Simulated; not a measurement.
# Charge state +2 of Sb_Al in AlN (P6_3mc)

Aim: the structure, spin and electronic states of Sb_Al in AlN (P6_3mc) with charge +2. The model is a cell of 72 host atoms with 1 Al taken out and 1 Sb put in.

Method: plane-wave PAW DFT, r2SCAN; relaxation and single points of a defect supercell at fixed charge in a uniform background.

## 1. Starting point

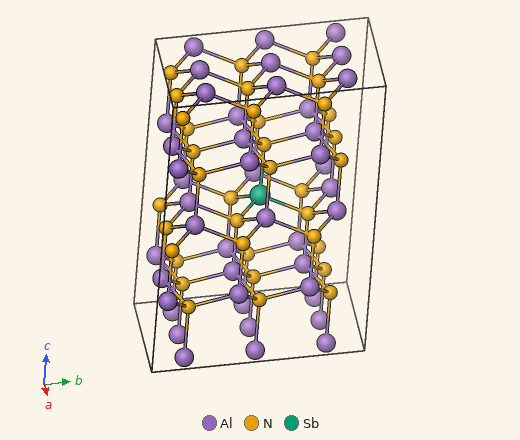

The cell as given, slightly off an axis (aluminium purple, nitrogen orange, antimony teal). Some periodic images of atoms are drawn too.

The cell holds 72 atoms: 35 Al, 36 N and 1 Sb. Cell: a = 9.320 Å, b = 9.320 Å, c = 9.956 Å, α = 90.0°, β = 90.0°, γ = 120.0°. It derives from AlN (space group P6_3mc). Nearest the centre at fractional (0.444, 0.556, 0.500): Sb34 at 0.00 Å, N11 at 1.89 Å, N43 at 1.89 Å, N35 at 1.89 Å, N40 at 1.90 Å, Al9 at 3.07 Å, Al13 at 3.07 Å, Al41 at 3.07 Å. The cell carries charge +2.

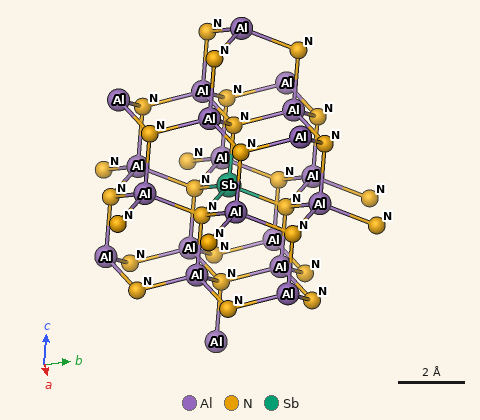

The atoms within 5 Å of the centre.

Structure file:

```xyz
72
Lattice="9.3196 0.0000 0.0000 -4.6598 8.0710 0.0000 0.0000 0.0000 9.9565" Properties=species:S:1:pos:R:3 pbc="T T T"
Al    1.5533    0.8968    2.4852
Al    0.0000    1.7936    4.9743
N     1.5533    0.8968    4.3848
N     0.0000    1.7936    1.8957
Al    1.5533    0.8968    7.4634
Al    0.0000    1.7936    9.9525
N     1.5533    0.8968    9.3631
N     0.0000    1.7936    6.8739
Al    0.0000    3.5871    2.4852
Al   -1.5533    4.4839    4.9743
N     0.0000    3.5871    4.3848
N    -1.5533    4.4839    1.8957
Al    0.0000    3.5871    7.4634
Al   -1.5533    4.4839    9.9525
N     0.0000    3.5871    9.3631
N    -1.5533    4.4839    6.8739
Al   -1.5533    6.2774    2.4852
Al   -3.1065    7.1742    4.9743
N    -1.5533    6.2774    4.3848
N    -3.1065    7.1742    1.8957
Al   -1.5533    6.2774    7.4634
Al   -3.1065    7.1742    9.9525
N    -1.5533    6.2774    9.3631
N    -3.1065    7.1742    6.8739
Al    4.6598    0.8968    2.4852
Al    3.1065    1.7936    4.9743
N     4.6598    0.8968    4.3848
N     3.1065    1.7936    1.8957
Al    4.6598    0.8968    7.4634
Al    3.1065    1.7936    9.9525
N     4.6598    0.8968    9.3631
N     3.1065    1.7936    6.8739
Al    3.1065    3.5871    2.4852
Sb    1.5533    4.4839    4.9743
N     3.1065    3.5871    4.3848
N     1.5533    4.4839    1.8957
Al    3.1065    3.5871    7.4634
Al    1.5533    4.4839    9.9525
N     3.1065    3.5871    9.3631
N     1.5533    4.4839    6.8739
Al    1.5533    6.2774    2.4852
Al    0.0000    7.1742    4.9743
N     1.5533    6.2774    4.3848
N     0.0000    7.1742    1.8957
Al    1.5533    6.2774    7.4634
Al    0.0000    7.1742    9.9525
N     1.5533    6.2774    9.3631
N     0.0000    7.1742    6.8739
Al    7.7663    0.8968    2.4852
Al    6.2130    1.7936    4.9743
N     7.7663    0.8968    4.3848
N     6.2130    1.7936    1.8957
Al    7.7663    0.8968    7.4634
Al    6.2130    1.7936    9.9525
N     7.7663    0.8968    9.3631
N     6.2130    1.7936    6.8739
Al    6.2130    3.5871    2.4852
Al    4.6598    4.4839    4.9743
N     6.2130    3.5871    4.3848
N     4.6598    4.4839    1.8957
Al    6.2130    3.5871    7.4634
Al    4.6598    4.4839    9.9525
N     6.2130    3.5871    9.3631
N     4.6598    4.4839    6.8739
Al    4.6598    6.2774    2.4852
Al    3.1065    7.1742    4.9743
N     4.6598    6.2774    4.3848
N     3.1065    7.1742    1.8957
Al    4.6598    6.2774    7.4634
Al    3.1065    7.1742    9.9525
N     4.6598    6.2774    9.3631
N     3.1065    7.1742    6.8739
```

The host's dielectric constants go in as inputs: (4.49, 4.49, 4.72) for the electrons alone, (8.15, 8.15, 9.65) with the ions, computed on the host (DFPT, PBEsol, on the r2SCAN cell), and a cell off the functional's own equilibrium shifts the ionic part.

The cell's shortest repeat is 9.3 Å.

## 2. Relaxing the atoms, r2SCAN

Each atom starts 0.05 Å or so off its site in a random direction: a symmetric start keeps its symmetry, and would miss off-centre moves and Jahn–Teller distortions. Forces are taken at one point at (¼, ¼, ¼). The cell holds 2 electrons fewer than the neutral one, with a uniform background that keeps it neutral on the whole.

qp2.relax/input.yaml reads:

```yaml
crystal:
  lattice:
    - [3.10652185, 3.0e-08, 0.0]
    - [-1.55326095, 2.69032682, 0.0]
    - [0.0, 0.0, 4.97823886]
  atoms:
    - { symbol: Al, position: [0.66666667, 0.33333333, 0.49920333] }
    - { symbol: Al, position: [0.33333333, 0.66666667, 0.99920333] }
    - { symbol: "N", position: [0.66666667, 0.33333333, 0.88079667] }
    - { symbol: "N", position: [0.33333333, 0.66666667, 0.38079667] }
  supercell: [3, 3, 2]
  defects: [{ substitution: { at: 33, symbol: Sb } }]
total_charge: 2
basis:
  ecutwfc: 500
  xc_grid: 2
hamiltonian:
  xc: r2scan
  pseudopotentials: { kind: paw, paw: { folder: soft_1 } }
kpoints:
  mp_grid: { grid: [1, 1, 1], shift: [0.25, 0.25, 0.25] }
scf:
  occupations: { method: fixed }
  max_iter: 100
output:
  forces: true
  charged_corrections: { epsilon: [4.49, 4.49, 4.72], static_epsilon: [8.15, 8.15, 9.65] }
relax:
  f_tol: 0.02
  max_steps: 80
  random_displacement: { amplitude: 0.05, seed: 9966 }
checkpoint:
  write: "../qp2.relax.run"
  compress: false
  write_wavefunctions: true
  write_every: 100000
```

On the command line:

```console
$ dft run input.yaml --threads 4 --pin off --max-ram 7536MiB --backend cpu --events-out ev --progress --plain --runs-dir out
```

Numbers of over 12 decimals in the logs are rounded to 6 here.

The program printed:

```text
[... repeated set-up lines and file paths are left out, and long positions are rounded to six places ...]
Engine: dft, x86_64-unknown-linux-gnu
Pseudopotentials: kind: paw
Pseudopotential: Al, paw, valence charge 3, recommended cutoff 500 eV (meta_gga), soft_1/Al.paw
Pseudopotential: N, paw, valence charge 5, recommended cutoff 500 eV (meta_gga), soft_1/N.paw
Pseudopotential: Sb, paw, valence charge 15, recommended cutoff 500 eV (meta_gga), soft_1/Sb.paw
Functional definition: r2SCAN
  parameter k0 = 0.174
  parameter k1 = 0.065
  parameter a1 = 4.9479
  exchange = r2scan_x(k0 = k0, k1 = k1, a1 = a1)
  correlation = r2scan_c
Crystal: 72 atoms, lattice volume = 748.907 Å³
Basis set: ecut = 500 eV, 18913 PW (Γ), exchange–correlation on 144×144×150 points (8 copies of the dense FFT grid, shifted against one another)
Bands: 221, of which v1, the nominal top of the filled ones, is band 149 counted from 1 (148 counted from 0)
Symmetry: 1 space group operations
k-points: 1
Non-local potential: Al, projectors of the file, l = 0: 2, l = 1: 2, l = 2: 1
Non-local potential: N, projectors of the file, l = 0: 2, l = 1: 2, l = 2: 1
Non-local potential: Sb, projectors of the file, l = 0: 2, l = 1: 2, l = 2: 2, l = 3: 1
PAW form: soft (Blöchl's): semilocal exchange-correlation on the pseudo side does not see the compensation charge
PAW frozen core: Al, regenerated for the run's functional (the file was generated under x = pbe(κ = 0.804, μ = 0.219515), c = pbe(β = 0.066725))
PAW frozen core: N, regenerated for the run's functional (the file was generated under x = pbe(κ = 0.804, μ = 0.219515), c = pbe(β = 0.066725))
PAW frozen core: Sb, regenerated for the run's functional (the file was generated under x = pbe(κ = 0.804, μ = 0.219515), c = pbe(β = 0.066725))
PAW one-centre angular grid: Al, 302 points (default); XC on 160 Gauss nodes
PAW one-centre angular grid: N, 302 points (default); XC on 160 Gauss nodes
PAW one-centre angular grid: Sb, 590 points (default); XC on 160 Gauss nodes
Initial density: superposition of atomic densities (chi_scale 0.1, normalization cell, long waves kept (reshape's long-wave potential 0.13 eV rms))
Initial wavefunctions: pseudopotential atomic-orbital guess
Functional: x = r2scan, c = r2scan; τ floored in thin density (d = 2e-4 eV/Å³)
SCF iter   1: F=—  HF=-39438.533519 eV  |F-HF|=—  |Δ(HF+E_count)|=         —  Δρ=1.42e-1  dr2=1.85e2  dr2_τ=2.04e1  ethr=3.10e-3  ⟨swp⟩=5.0  Hψ=751  notcnv=0  defer=68
preconditioner: auto → Resta (q_TF=auto, 2.340 Å⁻¹)  ε∞=3.3  [insulator: Δε(μ)=5.969 eV  Ē_g=15.331 eV  n_scr=162 (ndim 8)  ℏωp=23.0 eV  f_vac=0.000  ε∞_Penn≈3.3]
SCF iter   2: F=—  HF=-39391.436190 eV  |F-HF|=—  |Δ(HF+E_count)|=    4.71e1  Δρ=4.81e-2  dr2=1.18e1  dr2_τ=4.18e0  ethr=3.10e-3  ⟨swp⟩=4.0  Hψ=530  notcnv=0  defer=68
SCF iter   3: F=—  HF=-39395.389957 eV  |F-HF|=—  |Δ(HF+E_count)|=    3.95e0  Δρ=2.47e-2  dr2=3.01e0  dr2_τ=1.57e-1  ethr=3.10e-3  ⟨swp⟩=3.0  Hψ=382  notcnv=0  defer=68
SCF iter   4: F=—  HF=-39395.693282 eV  |F-HF|=—  |Δ(HF+E_count)|=   3.03e-1  Δρ=2.78e-3  dr2=4.93e-2  dr2_τ=6.19e-3  ethr=1.01e-3  ⟨swp⟩=3.0  Hψ=300  notcnv=0  defer=69
SCF iter   5: F=—  HF=-39395.688776 eV  |F-HF|=—  |Δ(HF+E_count)|=   4.51e-3  Δρ=9.36e-4  dr2=5.85e-3  dr2_τ=1.07e-3  ethr=1.66e-5  ⟨swp⟩=3.0  Hψ=347  notcnv=0  defer=70
SCF iter   6: F=—  HF=-39395.687799 eV  |F-HF|=—  |Δ(HF+E_count)|=   9.77e-4  Δρ=2.39e-4  dr2=4.75e-4  dr2_τ=3.59e-5  ethr=1.96e-6  ⟨swp⟩=2.0  Hψ=299  notcnv=0  defer=70
SCF iter   7: F=—  HF=-39395.687831 eV  |F-HF|=—  |Δ(HF+E_count)|=   3.25e-5  Δρ=5.58e-5  dr2=1.94e-5  dr2_τ=2.32e-6  ethr=1.59e-7  ⟨swp⟩=2.0  Hψ=297  notcnv=0  defer=70
SCF iter   8: F=-39395.687832 eV  HF=-39395.687834 eV  |F-HF|=1.62e-6  |Δ(HF+E_count)|=   2.06e-6  Δρ=2.08e-5  dr2=2.91e-6  dr2_τ=4.81e-7  ethr=3.36e-9  ⟨swp⟩=4.0  Hψ=623  notcnv=0
SCF 1 converged in 8 iterations: F = -39395.687832 eV  dr2 = 2.91e-6
  greatest PAW one-centre occupation: 0.996 electrons in one spin orbital (limit 2), on the Sb atom at site 33 (counted from 0), in its partial waves of l = 2
relax step   1: F+E_penalty+E_count = -39395.68783188 eV  Δ(F+E_penalty+E_count) = +0.000e0 eV  max|allowed force component| = 3.026e0 eV/Å  Δτ_max = 0.0000 Å  (8 SCF iters, dr2 threshold 1.00e-5 eV, accepted)
[... the SCF cycles and remarks between the steps are left out from here to the last step ...]
relax step   2: F+E_penalty+E_count = -39397.94381613 eV  Δ(F+E_penalty+E_count) = -2.256e0 eV  max|allowed force component| = 1.146e0 eV/Å  Δτ_max = 0.1019 Å  (6 SCF iters, dr2 threshold 1.00e-4 eV, accepted)
relax step   3: F+E_penalty+E_count = -39398.54228194 eV  Δ(F+E_penalty+E_count) = -5.985e-1 eV  max|allowed force component| = 1.092e-1 eV/Å  Δτ_max = 0.0543 Å  (6 SCF iters, dr2 threshold 8.21e-5 eV, accepted)
relax step   4: F+E_penalty+E_count = -39398.54621939 eV  Δ(F+E_penalty+E_count) = -3.937e-3 eV  max|allowed force component| = 4.525e-2 eV/Å  Δτ_max = 0.0101 Å  (6 SCF iters, dr2 threshold 7.46e-7 eV, accepted)
SCF iter   1: F=—  HF=-39398.548279 eV  |F-HF|=—  |Δ(HF+E_count)|=         —  Δρ=3.44e-4  dr2=9.59e-4  dr2_τ=3.24e-3  ethr=2.54e-6  ⟨swp⟩=5.0  Hψ=428  notcnv=0  defer=70
SCF iter   2: F=—  HF=-39398.548044 eV  |F-HF|=—  |Δ(HF+E_count)|=   2.36e-4  Δρ=1.91e-4  dr2=2.95e-4  dr2_τ=5.15e-6  ethr=3.22e-7  ⟨swp⟩=2.0  Hψ=376  notcnv=0  defer=70
SCF iter   3: F=—  HF=-39398.547966 eV  |F-HF|=—  |Δ(HF+E_count)|=   7.75e-5  Δρ=5.96e-5  dr2=2.37e-5  dr2_τ=4.75e-6  ethr=9.90e-8  ⟨swp⟩=2.0  Hψ=297  notcnv=0  defer=68
SCF iter   4: F=—  HF=-39398.547445 eV  |F-HF|=—  |Δ(HF+E_count)|=   5.21e-4  Δρ=1.99e-5  dr2=1.67e-6  dr2_τ=1.85e-7  ethr=7.96e-9  ⟨swp⟩=2.0  Hψ=297  notcnv=0  defer=68
SCF iter   5: F=—  HF=-39398.547446 eV  |F-HF|=—  |Δ(HF+E_count)|=   8.20e-7  Δρ=4.60e-6  dr2=1.51e-7  dr2_τ=1.55e-8  ethr=5.60e-10  ⟨swp⟩=2.0  Hψ=296  notcnv=0  defer=68
SCF iter   6: F=-39398.547446 eV  HF=-39398.547446 eV  |F-HF|=5.09e-9  |Δ(HF+E_count)|=   3.60e-8  Δρ=1.21e-6  dr2=1.09e-8  dr2_τ=1.56e-9  ethr=3.36e-11  ⟨swp⟩=4.0  Hψ=592  notcnv=0
SCF 5 converged in 6 iterations: F = -39398.547446 eV  dr2 = 1.09e-8
relax step   5: F+E_penalty+E_count = -39398.54744596 eV  Δ(F+E_penalty+E_count) = -1.227e-3 eV  max|allowed force component| = 1.593e-2 eV/Å  Δτ_max = 0.0038 Å  (6 SCF iters, accepted)
NSCF: frozen V_eff on 1 k-points
the band table was solved once a step of the walk had ended and its energy, with any forces and stress, was formed, with the checks that follow a solve (1239 applications of the Hamiltonian). They found nothing against the state; [...]
iter 1 solved again at ethr=3.66e-12 eV; its pass at ethr=3.10e-3 eV (dr2=1.09e-8 eV) is discarded
SCF iter   1: F=—  HF=-39398.547446 eV  |F-HF|=—  |Δ(HF+E_count)|=         —  Δρ=1.21e-6  dr2=1.09e-8  dr2_τ=1.56e-9  ethr=3.66e-12  ⟨swp⟩=1.0  Hψ=617  notcnv=0
SCF iter   2: F=-39398.547446 eV  HF=-39398.547446 eV  |F-HF|=6.18e-10  |Δ(HF+E_count)|=   1.28e-9  Δρ=4.35e-7  dr2=1.35e-9  dr2_τ=2.39e-10  ethr=3.65e-12  ⟨swp⟩=3.0  Hψ=515  notcnv=0
SCF 6 converged in 2 iterations: F = -39398.547446 eV  dr2 = 1.35e-9
NSCF: frozen V_eff on 1 k-points
the band table was solved once a step of the walk had ended and its energy, with any forces and stress, was formed, with the checks that follow a solve (788 applications of the Hamiltonian). They found nothing against the state; [...]
SCF converged after 2 iterations
Free energy (F): -39398.547446 eV
Harris-Foulkes:  -39398.547446 eV  (|F-HF|=6.18e-10)
Internal energy: -39398.547446 eV  (E = F + TS)
E sigma→0 (E₀):  -39398.547446 eV
Fermi energy:    7.008383 eV
--- Per-component energies (eV) ---
  E_band       = 245.440370
  E_kinetic    = 5795.200816
  E_local      = -9730.916623  (includes V_loc(G=0)·N_el)
  E_nonlocal   = 1953.142175
  E_hartree    = 3768.954634
  E_xc         = -3504.130809
  E_vxc        = -4281.960627  (∫ρ·V_xc dr)
  E_paw        = -25874.322922  (= ΣΔE_a)
  E_vpaw       = -1256.882837  (= ΣTr[D̂ρ^β])
  E_aug_tail   = 0.000501  (compensation charges beyond the density's cutoff)
  E_vtau       = 228.947661  (kinetic-family band-sum trace: ∫τ·v_τ [+ j·A + Jᵃ·Aᵃ] dr)
  E_ewald      = -11803.813159
  E_core_change = -2.662059  (= ΣΔE_core)
  E_smearing   = -0.000000  (= −TS)
  E_closure    = 0.000000  (closes the sum)
  E_deformation_potential = 35.028706  (in the stress; not in F)
  Σ components = -39398.547446   (vs F -39398.547446, Δ=0.00e0)
--- Forces (eV/Å), atoms counted from 1 ---
  atom   1  Al    -0.00739146     0.00084128     0.00159349
  atom   2  Al     0.00860500     0.00391653     0.00156256
  [... 6 atoms left out ...]
  atom   9  Al    -0.00744970    -0.00123026    -0.00500741
  [... 1 atom left out ...]
  atom  11  N     -0.00945209    -0.00429376    -0.00027511
  [... 1 atom left out ...]
  atom  13  Al    -0.00184621    -0.00289297    -0.00056384
  [... 20 atoms left out ...]
  atom  34  Sb     0.01587478    -0.00205253     0.00258538
  atom  35  N     -0.00385282    -0.00252192    -0.00226702
  [... 1 atom left out ...]
  atom  37  Al     0.00250078    -0.00429743    -0.00627844
  [... 2 atoms left out ...]
  atom  40  N     -0.00108936     0.00533812    -0.00558157
  atom  41  Al    -0.00301851    -0.00172995     0.00054101
  [... 1 atom left out ...]
  atom  43  N     -0.00335643     0.00442254    -0.00087808
  [... 1 atom left out ...]
  atom  45  Al    -0.00138423    -0.00498713     0.00194376
  [... 27 atoms left out ...]
  max |Σ_I F_I| component: 4.63e-2 eV/Å
--- Charged-cell corrections in eV (Makov–Payne, q = +2.000 e, ε = [8.150, 8.150, 9.650]) ---
  F (periodic)     = -39398.547446  (uncorrected; the corrections below are reported, never added to it)
  E_corr1          = +1.051110  (monopole, q²α_M/2ε̄L, of the cell on which ε is isotropic)
  F Makov-Payne    = -39397.496336  (F + E_corr1; no measured alignment; for a localised charge, not one spread in a band: unchecked)
  no potential alignment in this run, which stands beside a crystal: run the host's input off dft write-host-input, and read the two finished runs by dft place-levels (neither reads a slab, a wire or a sheet, whose cell leaves a vacuum)
--- Band table (eV) ---
  k-point 0: bands = ["-22.8490", "-22.8455", "-22.8454", "-22.7181", [... 213 left out ...] "18.0690", "18.0867", "18.1129", "18.1737"]
--- Relaxed structure (5 steps of the walk, 5 accepted, 0 SCFs on fresh bases) ---
  F+E_penalty+E_count = -39398.54744596 eV   max|allowed force component| = 1.593e-2 eV/Å
  atoms:
    - { symbol: Al, position: [0.222201, 0.110456, 0.248309] }
    - { symbol: Al, position: [0.105902, 0.214263, 0.500933] }
    [... 6 atoms left out ...]
    - { symbol: Al, position: [0.218385, 0.442345, 0.240157] }
    [... 1 atom left out ...]
    - { symbol: N, position: [0.211880, 0.439063, 0.436143] }
    [... 1 atom left out ...]
    - { symbol: Al, position: [0.214772, 0.440617, 0.755463] }
    [... 20 atoms left out ...]
    - { symbol: Sb, position: [0.444440, 0.556069, 0.497739] }
    - { symbol: N, position: [0.560525, 0.440061, 0.436156] }
    [... 1 atom left out ...]
    - { symbol: Al, position: [0.559730, 0.440788, 0.755454] }
    [... 2 atoms left out ...]
    - { symbol: N, position: [0.444895, 0.555570, 0.697770] }
    - { symbol: Al, position: [0.558195, 0.782194, 0.240118] }
    [... 1 atom left out ...]
    - { symbol: N, position: [0.561464, 0.788660, 0.436124] }
    [... 1 atom left out ...]
    - { symbol: Al, position: [0.559938, 0.785796, 0.755442] }
    [... 27 atoms left out ...]
```

Elapsed: 44 s, on 4 threads of Intel Xeon Platinum 8488C (Sapphire Rapids), shared host; peak memory 1.7 GiB; 2.7 min of CPU time.

Relaxation path:

```tsv
step	energy less that of the first step (eV)	largest force component (eV/Å)
1	0.0000	3.0257
2	-2.2560	1.1458
3	-2.8544	0.1092
4	-2.8584	0.0453
5	-2.8596	0.0159
```

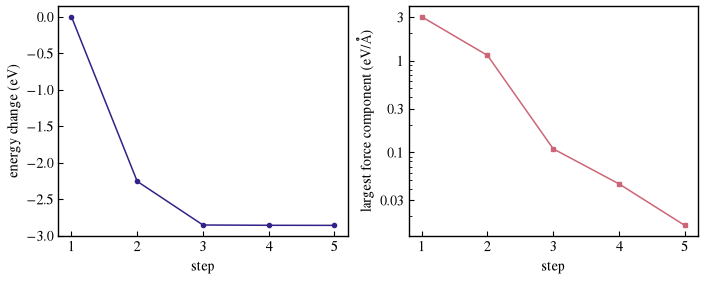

Energy and largest force along the relaxation.

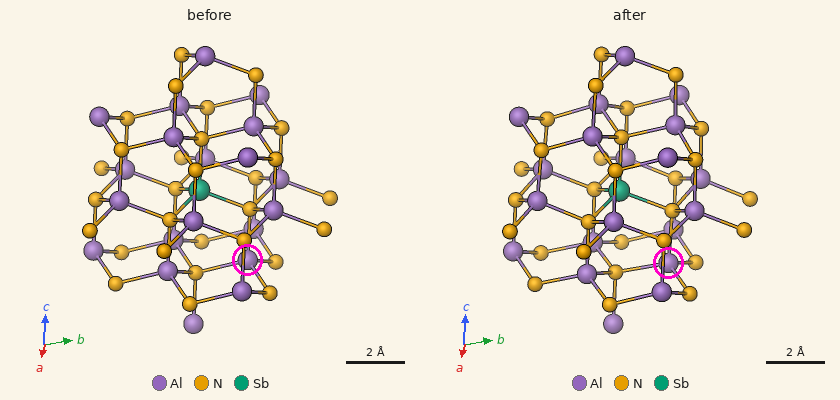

Before and after: the atoms that start within 5 Å of the centre. Al41, which moves most, is ringed if it is among them.

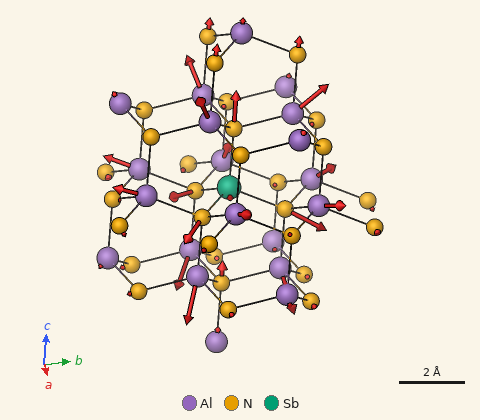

Displacements in the relaxation from the typed sites near the centre, exaggerated, the mean shift taken out; the longest in the cell stands for 0.10 Å.

The atoms that moved most (Å, from the sites as typed, ahead of the random displacement, the mean shift of all atoms taken out):

```tsv
atom	dx	dy	dz	length
Al41	0.002	0.034	-0.091	0.097
Al9	-0.028	-0.018	-0.090	0.097
Al33	0.028	-0.016	-0.090	0.096
N43	0.002	0.086	-0.039	0.095
N11	-0.074	-0.045	-0.039	0.095
Al45	0.001	0.063	0.062	0.088
Al13	-0.054	-0.032	0.062	0.088
Al37	0.053	-0.031	0.062	0.087
```

The largest force component ends at 0.0159 eV/Å, within the tolerance of 0.02 eV/Å. The energy fell by 2.86 eV, counted from the randomly displaced start.

Neighbours of Sb34 at the end:

```tsv
atom	distance (Å)
N35	1.971
N11	1.975
N43	1.975
N40	1.992
N36	3.024
Al9	3.147
Al41	3.148
Al33	3.151
Al10	3.164
Al42	3.165
Al13	3.166
Al45	3.166
Al37	3.170
Al66	3.170
Al2	3.171
Al58	3.172
```

(Part 1 of 2 ends here.)

[Logs are printed without paths, hosts, clocks, repeated set-up lines and the standing remarks that a program may print on its own settings, such as how far it seeks lower states.]

[Hosts, paths, dates, database ids (printed as entryN), source tags and the programs' standing remarks are cut or masked in the printed files.]

[A defect's name tells the site on which it was built; relaxed atoms can leave that site.]

[For some hosts the program warned that the k-mesh of the response run may be too coarse for force constants and the static dielectric constant; such warnings are not shown here.]
